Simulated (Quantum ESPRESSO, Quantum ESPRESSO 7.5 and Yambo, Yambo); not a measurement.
**SnTe (Fm-3m): G0W0 with Yambo, start to end**

How does a plane-wave GW calculation on SnTe (Fm-3m) run from the first input to the gap?

Calculated with Quantum ESPRESSO 7.5 and Yambo 5.3.0; PBE and many-body steps on it, plane waves.

The database entry behind the starting cell differs from later determinations by our own check (about 0.3 % short), so it need not match the best structure at ambient conditions.

## (1) Set-up

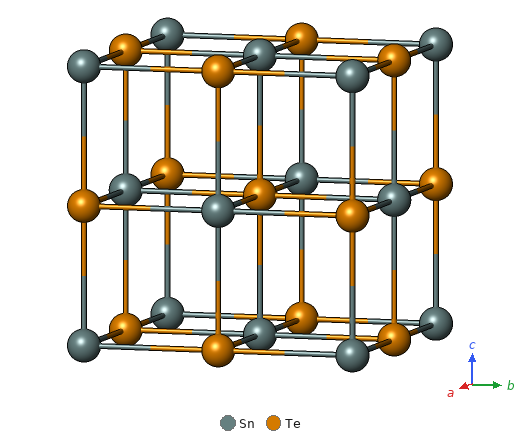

The cell as given, slightly off an axis (tin teal, tellurium orange). This picture shows the conventional cell, with its axes. Some periodic images of atoms are drawn too.

The cell and positions come from the Crystallography Open Database and are kept as given unless a step says otherwise. Spin-orbit coupling is left out unless a step names it.

## (2) Ground state

This step: Quantum ESPRESSO 7.5; DFT, PBE, plane waves, norm-conserving pseudopotentials.

The ground-state density comes first.

pw.in reads:

```
&control
  calculation = 'scf'
  prefix = 'x'
  outdir = 'o'
  pseudo_dir = 'pseudo'
/
&system
  ibrav = 0
  nat = 2
  ntyp = 2
  ecutwfc = 88.0
  nbnd = 28
  force_symmorphic = .true.
/
&electrons
  conv_thr = 1e-10
  electron_maxstep = 80
  mixing_beta = 0.5
/
ATOMIC_SPECIES
  Sn 118.71 Sn.upf
  Te 127.6 Te.upf
CELL_PARAMETERS angstrom
  0.0000000000 3.1508500000 3.1508500000
  3.1508500000 -0.0000000000 3.1508500000
  3.1508500000 3.1508500000 -0.0000000000
ATOMIC_POSITIONS crystal
  Sn 0.0000000000 0.0000000000 0.0000000000
  Te 0.5000000000 0.5000000000 0.5000000000
K_POINTS automatic
  6 6 6 0 0 0
```

Launch:

```bash
OMP_NUM_THREADS=1 mpirun -n 4 pw.x -nk 4 -in pw.in > pw.out
```

The program printed:

```text
Program PWSCF v.7.5 starts

     This program is part of the open-source Quantum ESPRESSO suite
     for quantum simulation of materials; please cite
         "P. Giannozzi et al., J. Phys.:Condens. Matter 21 395502 (2009);
         "P. Giannozzi et al., J. Phys.:Condens. Matter 29 465901 (2017);
         "P. Giannozzi et al., J. Chem. Phys. 152 154105 (2020);
     in publications or presentations arising from this work. More details at
     Message from routine setup:
     using ibrav=0 with symmetry is DISCOURAGED, use correct ibrav instead

     G-vector sticks info

     bravais-lattice index     =            0
     lattice parameter (alat)  =       8.4206  a.u.
     unit-cell volume          =     422.1918 (a.u.)^3
     number of atoms/cell      =            2
     number of atomic types    =            2
     number of electrons       =        46.00
     number of Kohn-Sham states=           28
     kinetic-energy cutoff     =      88.0000  Ry
     charge density cutoff     =     352.0000  Ry
     scf convergence threshold =      1.0E-10
     mixing beta               =       0.5000
     number of iterations used =            8  plain     mixing
     Exchange-correlation= PBE
                           (   1   4   3   4   0   0   0)

     celldm(1)=   8.420572  celldm(2)=   0.000000  celldm(3)=   0.000000
     celldm(4)=   0.000000  celldm(5)=   0.000000  celldm(6)=   0.000000

     crystal axes: (cart. coord. in units of alat)
               a(1) = (   0.000000   0.707107   0.707107 )
               a(2) = (   0.707107  -0.000000   0.707107 )
               a(3) = (   0.707107   0.707107  -0.000000 )

     reciprocal axes: (cart. coord. in units 2 pi/alat)
               b(1) = ( -0.707107  0.707107  0.707107 )
               b(2) = (  0.707107 -0.707107  0.707107 )
               b(3) = (  0.707107  0.707107 -0.707107 )
     Pseudo is Norm-conserving + core correction, Zval = 22.0
     Generated using ONCVPSP code by D. R. Hamann
     Using radial grid of 1628 points,  6 beta functions with:
     Pseudo is Norm-conserving + core correction, Zval = 24.0
     Generated using ONCVPSP code by D. R. Hamann
     Using radial grid of 1294 points,  8 beta functions with:
     Sn               22.00   118.71000     Sn( 1.00)
     Te               24.00   127.60000     Te( 1.00)

     48 Sym. Ops., with inversion, found

   Cartesian axes

     site n.     atom                  positions (alat units)
         1        Sn     tau(   1) = (   0.0000000   0.0000000   0.0000000  )
         2        Te     tau(   2) = (   0.7071068   0.7071068   0.7071068  )

     number of k points=    16
                       cart. coord. in units 2pi/alat
        k(    1) = (   0.0000000   0.0000000   0.0000000), wk =   0.0092593
        k(    2) = (   0.1178511   0.1178511  -0.1178511), wk =   0.0740741
        k(    3) = (   0.2357023   0.2357023  -0.2357023), wk =   0.0740741
        k(    4) = (  -0.3535534  -0.3535534   0.3535534), wk =   0.0370370
        k(    5) = (   0.2357023   0.0000000  -0.0000000), wk =   0.0555556
        k(    6) = (   0.3535534   0.1178511  -0.1178511), wk =   0.2222222
        k(    7) = (  -0.2357023  -0.4714045   0.4714045), wk =   0.2222222
        k(    8) = (  -0.1178511  -0.3535534   0.3535534), wk =   0.2222222
        k(    9) = (   0.0000000  -0.2357023   0.2357023), wk =   0.1111111
        k(   10) = (   0.4714045   0.0000000  -0.0000000), wk =   0.0555556
     [... 4 further rows ...]
        k(   15) = (  -0.1178511  -0.3535534   0.5892557), wk =   0.2222222
        k(   16) = (  -0.7071068   0.2357023   0.0000000), wk =   0.1111111

     Dense  grid:    47183 G-vectors     FFT dimensions: (  54,  54,  54)

     Initial potential from superposition of free atoms

     starting charge      45.9983, renormalised to      46.0000
     Starting wfcs are   26 randomized atomic wfcs +    2 random wfcs

     per-process dynamical memory:    44.8 Mb

     Self-consistent Calculation

     iteration #  1     ecut=    88.00 Ry     beta= 0.50

     Threshold (ethr) on eigenvalues was too large:
     Diagonalizing with lowered threshold

     total energy              =   -1004.17162930 Ry
     estimated scf accuracy    <       0.01657360 Ry

     iteration #  2     ecut=    88.00 Ry     beta= 0.50

     total energy              =   -1004.17503977 Ry
     estimated scf accuracy    <       0.00163190 Ry

     iteration #  3     ecut=    88.00 Ry     beta= 0.50

     total energy              =   -1004.17532841 Ry
     estimated scf accuracy    <       0.00031498 Ry

     iteration #  4     ecut=    88.00 Ry     beta= 0.50

     total energy              =   -1004.17534826 Ry
     estimated scf accuracy    <       0.00001189 Ry

     iteration #  5     ecut=    88.00 Ry     beta= 0.50

     total energy              =   -1004.17535009 Ry
     estimated scf accuracy    <       0.00000042 Ry

     iteration #  6     ecut=    88.00 Ry     beta= 0.50

     total energy              =   -1004.17535021 Ry
     estimated scf accuracy    <       0.00000002 Ry

     iteration #  7     ecut=    88.00 Ry     beta= 0.50

     total energy              =   -1004.17535021 Ry
     estimated scf accuracy    <          4.2E-09 Ry

     iteration #  8     ecut=    88.00 Ry     beta= 0.50

     total energy              =   -1004.17535022 Ry
     estimated scf accuracy    <          3.1E-10 Ry

     iteration #  9     ecut=    88.00 Ry     beta= 0.50

     End of self-consistent calculation

          k = 0.0000 0.0000 0.0000 (  5961 PWs)   bands (ev):

  -148.3226-118.5147 -98.3463 -98.3463 -98.3463 -74.2890 -74.2890 -74.2890
   -25.6108 -25.6108 -25.6075 -25.6075 -25.6075 -10.4585 -10.4585 -10.4542
   -10.4542 -10.4542  -1.3370   6.7833   9.3285   9.3285   9.3285  14.8236
    14.8236  14.8236  16.2477  16.2478

          k = 0.1179 0.1179-0.1179 (  5907 PWs)   bands (ev):

  -148.3226-118.5147 -98.3463 -98.3463 -98.3463 -74.2890 -74.2890 -74.2890
   -25.6102 -25.6102 -25.6069 -25.6067 -25.6067 -10.4597 -10.4597 -10.4537
   -10.4524 -10.4524  -1.1058   5.6641   9.3709   9.3709  10.0751  13.7744
    13.7744  13.8235  16.2424  16.8120

          k = 0.2357 0.2357-0.2357 (  5888 PWs)   bands (ev):

  -148.3226-118.5147 -98.3463 -98.3463 -98.3463 -74.2890 -74.2890 -74.2890
   -25.6101 -25.6101 -25.6063 -25.6061 -25.6061 -10.4628 -10.4628 -10.4528
   -10.4488 -10.4488  -0.5045   3.9874   9.5245   9.5245  10.8699  12.4251
    12.4251  12.4830  17.3580  18.3543

          k =-0.3536-0.3536 0.3536 (  5900 PWs)   bands (ev):

     [... further k-points ...]

     highest occupied, lowest unoccupied level (ev):    11.4833   11.5768

!    total energy              =   -1004.17535022 Ry
     estimated scf accuracy    <          2.2E-12 Ry

     The total energy is the sum of the following terms:
     one-electron contribution =    -717.05193140 Ry
     hartree contribution      =     343.94690988 Ry
     xc contribution           =    -126.32848664 Ry
     ewald contribution        =    -504.74184207 Ry

     convergence has been achieved in   9 iterations

     XML data file, charge density, pseudopotentials, collected wavefunctions

=------------------------------------------------------------------------------=
   JOB DONE.
=------------------------------------------------------------------------------=
```

Elapsed: 17 s, on 4 MPI ranks of Intel Xeon 6975P-C (Granite Rapids), shared host; peak memory 0.39 GiB; 66 s of CPU time.

This step gave:

```yaml
total_energy: -13662.5017 eV
gap: 0.09347 eV
k_of_the_valence_top: 0, 0, -0.5
k_of_the_conduction_bottom: 0, 0, -0.5
least_direct_gap: 0.09347 eV
```

The gap is direct, at (0.000, 0.000, -0.500).

## (3) Bands along the symmetry lines

Levels along a band path, at the cheap level, show where the edges lie and whether the meshes to come will hold them.

pw.in reads:

```
&control
  calculation = 'bands'
  prefix = 'x'
  outdir = 'o'
  pseudo_dir = 'pseudo'
/
&system
  ibrav = 0
  nat = 2
  ntyp = 2
  ecutwfc = 88.0
  nbnd = 29
  force_symmorphic = .true.
/
&electrons
  conv_thr = 1e-9
  electron_maxstep = 80
  diago_full_acc = .true.
  diago_thr_init = 5e-6
/
ATOMIC_SPECIES
  Sn 118.71 Sn.upf
  Te 127.6 Te.upf
CELL_PARAMETERS angstrom
  0.0000000000 3.1508500000 3.1508500000
  3.1508500000 -0.0000000000 3.1508500000
  3.1508500000 3.1508500000 -0.0000000000
ATOMIC_POSITIONS crystal
  Sn 0.0000000000 0.0000000000 0.0000000000
  Te 0.5000000000 0.5000000000 0.5000000000
K_POINTS crystal
  50
  0.00000000 0.00000000 0.00000000 1
  0.06250000 0.00000000 0.06250000 1
  0.12500000 0.00000000 0.12500000 1
  0.18750000 0.00000000 0.18750000 1
  0.25000000 0.00000000 0.25000000 1
  0.31250000 0.00000000 0.31250000 1
  0.37500000 0.00000000 0.37500000 1
  0.43750000 0.00000000 0.43750000 1
  0.50000000 0.00000000 0.50000000 1
  0.51562500 0.03125000 0.51562500 1
  0.53125000 0.06250000 0.53125000 1
  0.54687500 0.09375000 0.54687500 1
  0.56250000 0.12500000 0.56250000 1
  0.57812500 0.15625000 0.57812500 1
  0.59375000 0.18750000 0.59375000 1
  0.60937500 0.21875000 0.60937500 1
  0.62500000 0.25000000 0.62500000 1
  0.37500000 0.37500000 0.75000000 1
  0.32812500 0.32812500 0.65625000 1
  0.28125000 0.28125000 0.56250000 1
  0.23437500 0.23437500 0.46875000 1
  0.18750000 0.18750000 0.37500000 1
  0.14062500 0.14062500 0.28125000 1
  0.09375000 0.09375000 0.18750000 1
  0.04687500 0.04687500 0.09375000 1
  0.00000000 0.00000000 0.00000000 1
  0.06250000 0.06250000 0.06250000 1
  0.12500000 0.12500000 0.12500000 1
  0.18750000 0.18750000 0.18750000 1
  0.25000000 0.25000000 0.25000000 1
  0.31250000 0.31250000 0.31250000 1
  0.37500000 0.37500000 0.37500000 1
  0.43750000 0.43750000 0.43750000 1
  0.50000000 0.50000000 0.50000000 1
  0.50000000 0.46875000 0.53125000 1
  0.50000000 0.43750000 0.56250000 1
  0.50000000 0.40625000 0.59375000 1
  0.50000000 0.37500000 0.62500000 1
  0.50000000 0.34375000 0.65625000 1
  0.50000000 0.31250000 0.68750000 1
  0.50000000 0.28125000 0.71875000 1
  0.50000000 0.25000000 0.75000000 1
  0.50000000 0.21875000 0.71875000 1
  0.50000000 0.18750000 0.68750000 1
  0.50000000 0.15625000 0.65625000 1
  0.50000000 0.12500000 0.62500000 1
  0.50000000 0.09375000 0.59375000 1
  0.50000000 0.06250000 0.56250000 1
  0.50000000 0.03125000 0.53125000 1
  0.50000000 0.00000000 0.50000000 1
```

The program printed:

```text
[banner, memory and clock lines left out]
Program PWSCF v.7.5 starts

     Atomic positions and unit cell read from directory:
     o/x.save/

     Message from routine setup:
     using ibrav=0 with symmetry is DISCOURAGED, use correct ibrav instead

     G-vector sticks info

     bravais-lattice index     =            0
     lattice parameter (alat)  =       8.4206  a.u.
     unit-cell volume          =     422.1918 (a.u.)^3
     number of atoms/cell      =            2
     number of atomic types    =            2
     number of electrons       =        46.00
     number of Kohn-Sham states=           29
     kinetic-energy cutoff     =      88.0000  Ry
     charge density cutoff     =     352.0000  Ry
     Exchange-correlation= PBE
                           (   1   4   3   4   0   0   0)

     celldm(1)=   8.420572  celldm(2)=   0.000000  celldm(3)=   0.000000
     celldm(4)=   0.000000  celldm(5)=   0.000000  celldm(6)=   0.000000

     crystal axes: (cart. coord. in units of alat)
               a(1) = (   0.000000   0.707107   0.707107 )
               a(2) = (   0.707107  -0.000000   0.707107 )
               a(3) = (   0.707107   0.707107  -0.000000 )

     reciprocal axes: (cart. coord. in units 2 pi/alat)
               b(1) = ( -0.707107  0.707107  0.707107 )
               b(2) = (  0.707107 -0.707107  0.707107 )
               b(3) = (  0.707107  0.707107 -0.707107 )
     Pseudo is Norm-conserving + core correction, Zval = 22.0
     Generated using ONCVPSP code by D. R. Hamann
     Using radial grid of 1628 points,  6 beta functions with:
     Pseudo is Norm-conserving + core correction, Zval = 24.0
     Generated using ONCVPSP code by D. R. Hamann
     Using radial grid of 1294 points,  8 beta functions with:
     Sn               22.00   118.71000     Sn( 1.00)
     Te               24.00   127.60000     Te( 1.00)

     48 Sym. Ops., with inversion, found

   Cartesian axes

     site n.     atom                  positions (alat units)
         1        Sn     tau(   1) = (   0.0000000   0.0000000   0.0000000  )
         2        Te     tau(   2) = (   0.7071068   0.7071068   0.7071068  )

     number of k points=    50
                       cart. coord. in units 2pi/alat
        k(    1) = (   0.0000000   0.0000000   0.0000000), wk =   0.0400000
        k(    2) = (   0.0000000   0.0883883   0.0000000), wk =   0.0400000
        k(    3) = (   0.0000000   0.1767767   0.0000000), wk =   0.0400000
[...]
[... 38 further rows ...]
        k(   49) = (   0.0441942   0.7071068   0.0000000), wk =   0.0400000
        k(   50) = (   0.0000000   0.7071068   0.0000000), wk =   0.0400000

     Dense  grid:    47183 G-vectors     FFT dimensions: (  54,  54,  54)

     The potential is recalculated from file :
     o/x.save/charge-density

     Starting wfcs are   26 randomized atomic wfcs +    3 random wfcs

     Band Structure Calculation

     End of band structure calculation

          k = 0.0000 0.0000 0.0000 (  5961 PWs)   bands (ev):

  -148.3226-118.5147 -98.3463 -98.3463 -98.3463 -74.2890 -74.2890 -74.2890
   -25.6109 -25.6109 -25.6075 -25.6075 -25.6075 -10.4585 -10.4585 -10.4542
   -10.4542 -10.4542  -1.3370   6.7833   9.3285   9.3285   9.3285  14.8236
    14.8236  14.8236  16.2478  16.2478  16.2478

          k = 0.0000 0.0884 0.0000 (  5909 PWs)   bands (ev):

  -148.3226-118.5147 -98.3463 -98.3463 -98.3463 -74.2890 -74.2890 -74.2890
   -25.6104 -25.6104 -25.6071 -25.6069 -25.6069 -10.4590 -10.4581 -10.4542
[...]
14.8297  14.8297  15.9761  16.4842  16.4842

          k = 0.0000 0.1768 0.0000 (  5910 PWs)   bands (ev):

  -148.3226-118.5147 -98.3463 -98.3463 -98.3463 -74.2890 -74.2890 -74.2890
[...]
14.8978  14.8978  15.4537  17.1128  17.1128

          k =-0.0000 0.2652 0.0000 (  5906 PWs)   bands (ev):

[...]
k = 0.0000 0.4419-0.0000 (  5882 PWs)   bands (ev):

[...]
k =-0.0000 0.5303 0.0000 (  5874 PWs)   bands (ev):

[...]
k = 0.0000 0.6187-0.0000 (  5882 PWs)   bands (ev):

[...]
k = 0.4640 0.4640-0.0000 (  5890 PWs)   bands (ev):

[...]
k = 0.3315 0.3315-0.0000 (  5883 PWs)   bands (ev):

[...]
k = 0.3094 0.7071-0.0000 (  5872 PWs)   bands (ev):

[...]
k = 0.2210 0.7071-0.0000 (  5880 PWs)   bands (ev):

[...]
k = 0.1768 0.7071-0.0000 (  5884 PWs)   bands (ev):

[...]
k = 0.0442 0.7071 0.0000 (  5882 PWs)   bands (ev):

  -148.3226-118.5147 -98.3463 -98.3463 -98.3463 -74.2890 -74.2890 -74.2890
[...]
16.2265  16.4131  17.8276  20.7343  21.7043

          k = 0.0000 0.7071 0.0000 (  5874 PWs)   bands (ev):

  -148.3226-118.5147 -98.3463 -98.3463 -98.3463 -74.2890 -74.2890 -74.2890
   -25.6108 -25.6094 -25.6072 -25.6050 -25.6050 -10.4765 -10.4577 -10.4535
   -10.4431 -10.4431   0.2425   4.9995   5.8951   7.7289   7.7289  13.6539
    16.3970  16.3970  17.8573  20.6210  22.0565

     XML data file, pseudopotentials, collected wavefunctions
```

It took 10 s on 4 MPI ranks; peak memory 0.31 GiB; 40 s of CPU time.

Numbers from this step:

```
gap                        : 0.09347 eV
k of the valence top       : 0.5, 0.5, 0.5
k of the conduction bottom : 0.5, 0.5, 0.5
least direct gap           : 0.09347 eV
```

The gap is 0.093 eV, as in the run before at this level.

Electronic bands along the path, in eV, zero at the top of the highest filled band:

| point | band 20 | band 21 | band 22 | band 23 | band 24 | band 25 | band 26 | band 27 |
| --- | --- | --- | --- | --- | --- | --- | --- | --- |
| Γ | -4.70 | -2.15 | -2.15 | -2.15 | 3.34 | 3.34 | 3.34 | 4.76 |
| X | -6.48 | -5.59 | -3.75 | -3.75 | 2.17 | 4.91 | 4.91 | 6.37 |
| U | -7.44 | -5.19 | -3.26 | -2.73 | 3.01 | 3.08 | 4.19 | 5.55 |
| jump to K | -7.44 | -5.19 | -3.26 | -2.73 | 3.01 | 3.08 | 4.19 | 5.55 |
| Γ | -4.70 | -2.15 | -2.15 | -2.15 | 3.34 | 3.34 | 3.34 | 4.76 |
| L | -8.35 | -1.82 | -1.82 | 0.00 | 0.09 | 0.36 | 0.36 | 7.76 |
| W | -7.38 | -4.84 | -4.84 | -0.84 | 0.84 | 4.62 | 4.62 | 6.06 |
| X | -6.48 | -5.59 | -3.75 | -3.75 | 2.17 | 4.91 | 4.91 | 6.37 |

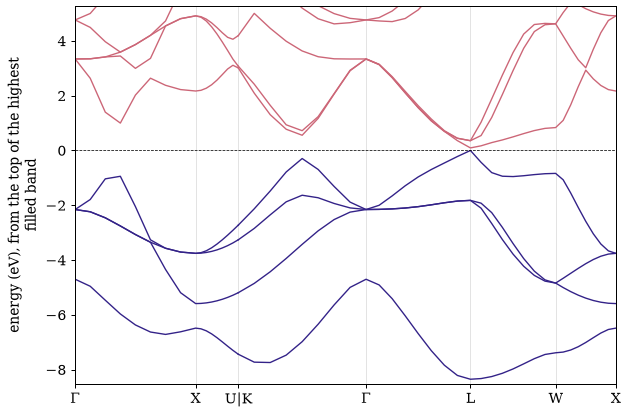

Electronic bands along the path; lines of filled and empty bands in two colours.

(Part 1 of 3 ends here.)

[Paths, hosts, dates, memory and timing lines, banners, echoed tables and standing remarks are left out of the program output.]

[Logs are printed without paths, hosts, clocks, repeated set-up lines and the standing remarks that a program may print on its own settings, such as how far it seeks lower states.]

[Runs of the session that timed out or met a known fault of the program may be left out.]

[Hosts, paths, dates, database ids (printed as entryN), source tags and the programs' standing remarks are cut or masked in the printed files.]
